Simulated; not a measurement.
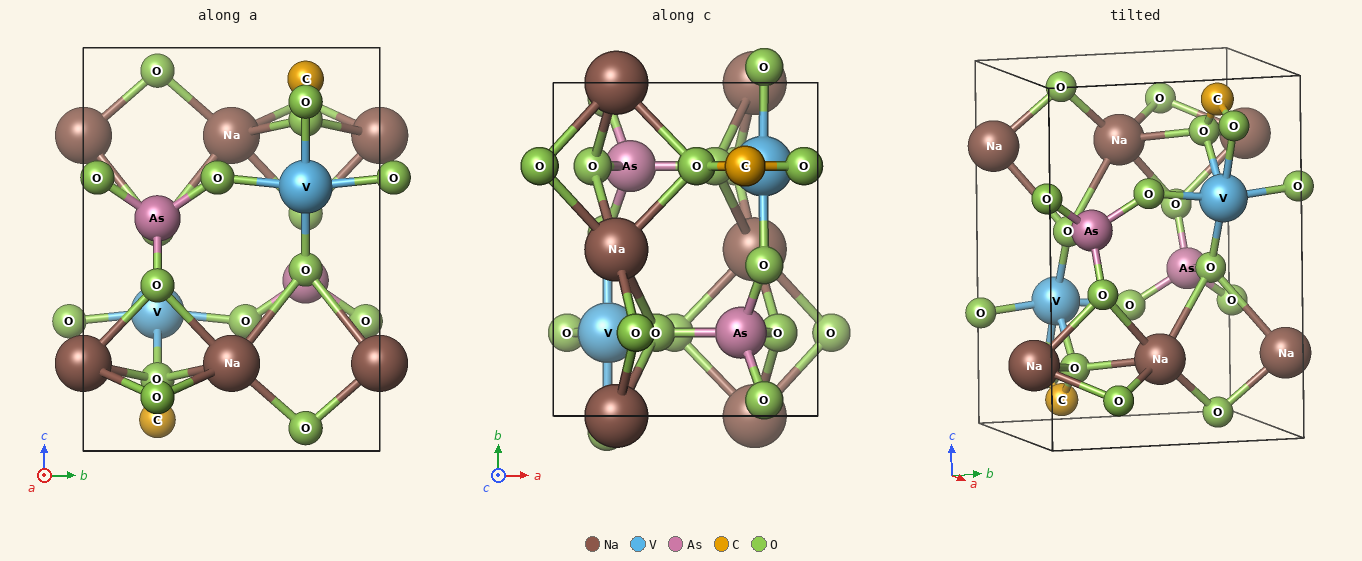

Drawn in the ball-and-stick manner and seen along the a axis, along the c axis and slightly off an axis. One conventional unit cell is framed, with atoms on its boundary repeated. Cell: a = 5.368 Å, b = 6.761 Å, c = 9.205 Å, α = 90.00°, β = 91.78°, γ = 90.00°.

Caption:

- The formula is Na$_{2}$VAsCO$_{7}$.
- Its lattice is primitive monoclinic, its space group P2_1/m (No. 11).
- The cell has 24 atoms, namely 4 Na, 2 V, 2 As, 2 C, 14 O.
- Na is coordinated by six O at about 2.3 to 2.9 Å. The coordination shell of V holds six O at about 2.0 to 2.1 Å. Each As atom has four O in a tetrahedral arrangement at about 1.7 Å around it. C is linked to three O in a distorted trigonal planar arrangement at about 1.3 Å.
- By contacts within bonding range, the coordination numbers are O 3 to 4 (mean 3.6).
- With all bonds counted the structure is a three-dimensional framework. Leaving out the bonds to Na, what remains is VAsCO7 layers parallel to (001).

Starting structure: a structure listed in the Materials Project. Earlier steps of the study may have refined or changed the cell and positions. It was set up as input for a calculation with the program.

The run behind this (24 atoms in its input) was stopped at its time limit after 5.6 min of wall time on one thread of Arm Neoverse V2. Launch command: `dft run input.yaml --threads 1 --pin off --max-ram 2560MiB --backend cpu --events-out ev --progress --plain --runs-dir out`. The host was shared with other jobs. The program was a development build.
